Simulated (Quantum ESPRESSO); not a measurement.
# Li2O (Fm-3m): a mode Grüneisen parameter, worked out

Aim: the Grüneisen parameter and the pressure coefficient of an optical mode of Li2O (Fm-3m).

Main program and level: Quantum ESPRESSO 7.5; DFT LDA, scalar-relativistic, plane waves, JTH PAW pseudopotentials.

## 1. The relaxed structure

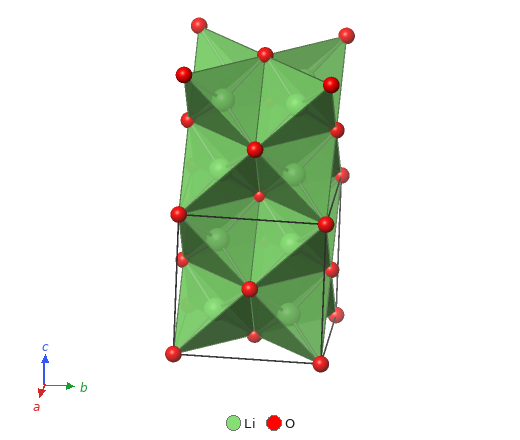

The starting structure, seen slightly off an axis (lithium green, oxygen red). 1×1×2 cells are drawn. This picture shows the conventional cell, with its axes. Some periodic images of atoms are drawn too.

Structure file:

```
Li O
1.0
    -2.25501    0.00000    2.25501
     0.00000    2.25501    2.25501
    -2.25501    2.25501    0.00000
Li O
2 1
Cartesian
  -3.3825 3.3825 3.3825
  -1.1275 1.1275 1.1275
  0.0000 0.0000 0.0000
```

This is the cell after its relaxation at this level of theory, not the database cell from which that began.

## 2. Runs at several volumes

The relaxed cell is scaled uniformly; in this structure symmetry fixes all atoms, so nothing has to be relaxed anew. Each volume gets a ground state and a response at Γ. The mode followed is the highest one without the macroscopic field, of symmetry T2g; longitudinal polar modes lie higher. Cutoff 60 Ry, k mesh 8×8×8.

From the response at V/V₀ = 0.94:

Log:

```text
[banners, grids, parts of the stress and lines that vanish by symmetry left out]
Program PHONON v.7.5
     Reading xml data from directory:

[...]
Exchange-correlation= PW
                           (   1   4   0   0   0   0   0)
[...]
kinetic-energy cut-off    =      60.0000  Ry
     charge density cut-off    =     480.0000  Ry
     convergence threshold     =      1.0E-18
[...]
Exchange-correlation= PW
                           (   1   4   0   0   0   0   0)
[...]
q = (   0.0000000   0.0000000   0.0000000 )
     49 Sym.Ops. (with q -> -q+G )
     G cutoff =  423.7334  (  25821 G-vectors)     FFT grid: ( 45, 45, 45)
     G cutoff =  211.8667  (   9185 G-vectors)  smooth grid: ( 30, 30, 30)
     number of k points=    29
[...]
Mode symmetry, O_h (m-3m)  point group:
[...]
Dielectric constant
[...]
End of electric fields calculation
          Dielectric constant in cartesian axis
          (       2.902250781       0.000000000       0.000000000 )
          (       0.000000000       2.902250781       0.000000000 )
          (      -0.000000000       0.000000000       2.902250781 )
          Effective charges (d Force / dE) in cartesian axis without acoustic sum rule applied (asr)
           atom    1  Li    Mean Z*:        0.87741
      Ex  (        0.87741       -0.00000        0.00000 )
      Ey  (       -0.00000        0.87741       -0.00000 )
      Ez  (       -0.00000       -0.00000        0.87741 )
           atom    2  Li    Mean Z*:        0.87741
      Ex  (        0.87741        0.00000        0.00000 )
      Ey  (       -0.00000        0.87741        0.00000 )
      Ez  (        0.00000        0.00000        0.87741 )
           atom    3  O     Mean Z*:       -1.75032
      Ex  (       -1.75032       -0.00000       -0.00000 )
      Ey  (       -0.00000       -1.75032        0.00000 )
      Ez  (       -0.00000        0.00000       -1.75032 )
          Effective charges Sum: Mean:        0.00450
[...]
Effective charges (d Force / dE) in cartesian axis with asr applied:
           atom    1  Li    Mean Z*:        0.87591
[...]
atom    2  Li    Mean Z*:        0.87591
[...]
atom    3  O     Mean Z*:       -1.75182
[...]
Representation #   1 modes #   1   2   3
[...]
End of self-consistent calculation
     Convergence has been achieved
     Representation #   2 modes #   4   5   6
[...]
End of self-consistent calculation
     Convergence has been achieved
     Representation #   3 modes #   7   8   9
[...]
End of self-consistent calculation
     Convergence has been achieved
[...]
Dielectric constant in cartesian axis
          (       2.902250781       0.000000000       0.000000000 )
          (       0.000000000       2.902250781       0.000000000 )
          (      -0.000000000       0.000000000       2.902250781 )
          Effective charges (d Force / dE) in cartesian axis without acoustic sum rule applied (asr)
           atom    1  Li    Mean Z*:        0.87741
      Ex  (        0.87741       -0.00000        0.00000 )
      Ey  (       -0.00000        0.87741       -0.00000 )
      Ez  (       -0.00000       -0.00000        0.87741 )
           atom    2  Li    Mean Z*:        0.87741
      Ex  (        0.87741        0.00000        0.00000 )
      Ey  (       -0.00000        0.87741        0.00000 )
      Ez  (        0.00000        0.00000        0.87741 )
           atom    3  O     Mean Z*:       -1.75032
      Ex  (       -1.75032       -0.00000       -0.00000 )
      Ey  (       -0.00000       -1.75032        0.00000 )
      Ez  (       -0.00000        0.00000       -1.75032 )
          Effective charges Sum: Mean:        0.00450
[...]
Effective charges (d Force / dE) in cartesian axis with asr applied:
           atom    1  Li    Mean Z*:        0.87591
[...]
atom    2  Li    Mean Z*:        0.87591
[...]
atom    3  O     Mean Z*:       -1.75182
[...]
q = (    0.000000000   0.000000000   0.000000000 )
[...]
freq (    1) =       0.124663 [THz] =       4.158296 [cm-1]
     freq (    2) =       0.124663 [THz] =       4.158296 [cm-1]
     freq (    3) =       0.124663 [THz] =       4.158296 [cm-1]
     freq (    4) =      16.062918 [THz] =     535.801278 [cm-1]
     freq (    5) =      16.062918 [THz] =     535.801278 [cm-1]
     freq (    6) =      16.062918 [THz] =     535.801278 [cm-1]
     freq (    7) =      18.005838 [THz] =     600.610118 [cm-1]
     freq (    8) =      18.005838 [THz] =     600.610118 [cm-1]
     freq (    9) =      18.005838 [THz] =     600.610118 [cm-1]
[...]
Mode symmetry, O_h (m-3m)  point group:
     freq (   1-   3) =          4.2  [cm-1]   --> T_1u G_15  G_4- I
     freq (   4-   6) =        535.8  [cm-1]   --> T_1u G_15  G_4- I
     freq (   7-   9) =        600.6  [cm-1]   --> T_2g G_25' G_5+ R

   JOB DONE.
```

One volume, V/V₀ = 0.97, is held back as a test.

| V/V₀ | volume (Å³/atom) | pressure (GPa) | ω (cm⁻¹) |
| --- | --- | --- | --- |
| 0.94 | 7.186 | 6.21 | 600.61 |
| 0.97 | 7.415 | 2.69 | held back |
| 1 | 7.645 | -0.34 | 559.92 |
| 1.03 | 7.874 | -2.96 | 541.41 |
| 1.06 | 8.103 | -5.21 | 523.98 |

## 3. The fit

The mode Grüneisen parameter is γ = −d ln ω / d ln V.

| ln(V/V₀) | ln ω |
| --- | --- |
| -0.0619 | 6.3979 |
| 0.0000 | 6.3278 |
| 0.0296 | 6.2942 |
| 0.0583 | 6.2615 |

A straight line through these points has the slope -1.136, so γ = 1.14; at V/V₀ = 0.97 it predicts ω = exp(6.3277 + 0.0346) = 579.58 cm⁻¹.

A parabola of pressure against ln V through V/V₀ = 0.97, 1 and 1.03 gives the bulk modulus B = −dP/d ln V = 94 GPa at V₀. With ω₀ from the fitted line the pressure coefficient follows as dω/dP = γ ω₀ / B = 1.14 × 559.9 / 94 = 6.77 cm⁻¹/GPa.

## 4. The run that was held back

Log:

```text
[banners, grids, parts of the stress and lines that vanish by symmetry left out]
[banner, memory and clock lines left out]
Program PHONON v.7.5

[...]
Exchange-correlation= PW
                           (   1   4   0   0   0   0   0)
[...]
kinetic-energy cut-off    =      60.0000  Ry
     charge density cut-off    =     480.0000  Ry
     convergence threshold     =      1.0E-18
[...]
Exchange-correlation= PW
                           (   1   4   0   0   0   0   0)
[...]
q = (   0.0000000   0.0000000   0.0000000 )
     49 Sym.Ops. (with q -> -q+G )
     G cutoff =  432.7018  (  26565 G-vectors)     FFT grid: ( 45, 45, 45)
     G cutoff =  216.3509  (   9409 G-vectors)  smooth grid: ( 30, 30, 30)
     number of k points=    29
[...]
Mode symmetry, O_h (m-3m)  point group:
[...]
Dielectric constant
[...]
End of electric fields calculation
          Dielectric constant in cartesian axis
          (       2.906208262      -0.000000000      -0.000000000 )
          (      -0.000000000       2.906208262       0.000000000 )
          (      -0.000000000       0.000000000       2.906208262 )
          Effective charges (d Force / dE) in cartesian axis without acoustic sum rule applied (asr)
           atom    1  Li    Mean Z*:        0.88282
      Ex  (        0.88282        0.00000        0.00000 )
      Ey  (        0.00000        0.88282       -0.00000 )
      Ez  (        0.00000        0.00000        0.88282 )
           atom    2  Li    Mean Z*:        0.88282
      Ex  (        0.88282        0.00000        0.00000 )
[...]
(      -0.000000000       0.000000000       2.906208262 )
          Effective charges (d Force / dE) in cartesian axis without acoustic sum rule applied (asr)
           atom    1  Li    Mean Z*:        0.88282
      Ex  (        0.88282        0.00000        0.00000 )
      Ey  (        0.00000        0.88282       -0.00000 )
      Ez  (        0.00000        0.00000        0.88282 )
           atom    2  Li    Mean Z*:        0.88282
      Ex  (        0.88282        0.00000        0.00000 )
      Ey  (        0.00000        0.88282        0.00000 )
      Ez  (        0.00000        0.00000        0.88282 )
           atom    3  O     Mean Z*:       -1.76117
      Ex  (       -1.76117       -0.00000        0.00000 )
      Ey  (       -0.00000       -1.76117       -0.00000 )
      Ez  (        0.00000       -0.00000       -1.76117 )
          Effective charges Sum: Mean:        0.00447
[...]
Effective charges (d Force / dE) in cartesian axis with asr applied:
           atom    1  Li    Mean Z*:        0.88133
[...]
atom    2  Li    Mean Z*:        0.88133
[...]
atom    3  O     Mean Z*:       -1.76266
[...]
q = (    0.000000000   0.000000000   0.000000000 )
[...]
freq (    1) =       0.065513 [THz] =       2.185262 [cm-1]
     freq (    2) =       0.065513 [THz] =       2.185262 [cm-1]
     freq (    3) =       0.065513 [THz] =       2.185262 [cm-1]
     freq (    4) =      15.199707 [THz] =     507.007664 [cm-1]
     freq (    5) =      15.199707 [THz] =     507.007664 [cm-1]
     freq (    6) =      15.199707 [THz] =     507.007664 [cm-1]
     freq (    7) =      17.376550 [THz] =     579.619325 [cm-1]
     freq (    8) =      17.376550 [THz] =     579.619325 [cm-1]
     freq (    9) =      17.376550 [THz] =     579.619325 [cm-1]
[...]
Mode symmetry, O_h (m-3m)  point group:
     freq (   1-   3) =          2.2  [cm-1]   --> T_1u G_15  G_4- I
     freq (   4-   6) =        507.0  [cm-1]   --> T_1u G_15  G_4- I
     freq (   7-   9) =        579.6  [cm-1]   --> T_2g G_25' G_5+ R
```

It gives 579.62 cm⁻¹ against the predicted 579.58 cm⁻¹, a miss of 0.04 cm⁻¹.

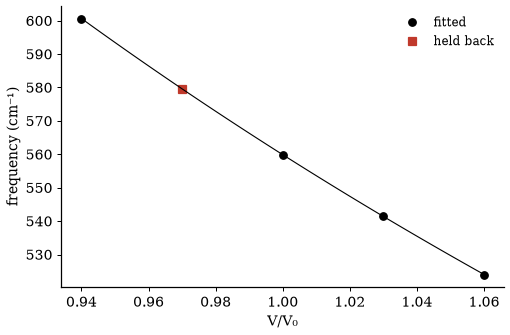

Frequency against volume, with the power-law fit.

## 5. Summary of results

| Item | Value |
| --- | --- |
| mode Grüneisen parameter | 1.136 |
| bulk modulus | 93.9 GPa |
| pressure coefficient | 6.77 cm⁻¹/GPa |

**Reading.** The highest optical mode of Li2O (Fm-3m) without the LO-TO term stiffens by 6.77 cm⁻¹ a GPa near the relaxed volume, with γ = 1.14. The power law meets all 5 runs within 0.01 %. Such a coefficient turns a measured shift of this mode into a hydrostatic stress; uniaxial or biaxial stress splits the mode and needs deformation potentials. These are harmonic values at zero temperature for the structure held cubic, which a run at Γ can't show to be stable; the bulk modulus rests on three points.

Measured cost of this study's runs, whether or not they are used above (LDA, Li2O, 3 atoms, k-mesh 8×8×8, cutoff 60 Ry), all on 4 MPI ranks of Arm Neoverse V1, shared host:

| program | run | runs | wall time |
| --- | --- | --- | --- |
| Quantum ESPRESSO's pw.x | SCF | 5 | 3 to 3.2 s each |
| Quantum ESPRESSO's ph.x | phonons by linear response | 5 | 41 to 45 s each |

Each time is that of one step. Some steps read the files of earlier runs, which need not all be listed here.

[Host names and launcher messages were left out of these logs when they were recorded.]

[Logs are printed without paths, hosts, clocks, repeated set-up lines and the standing remarks that a program may print on its own settings, such as how far it seeks lower states.]

[Hosts, paths, dates, database ids (printed as entryN), source tags and the programs' standing remarks are cut or masked in the printed files.]
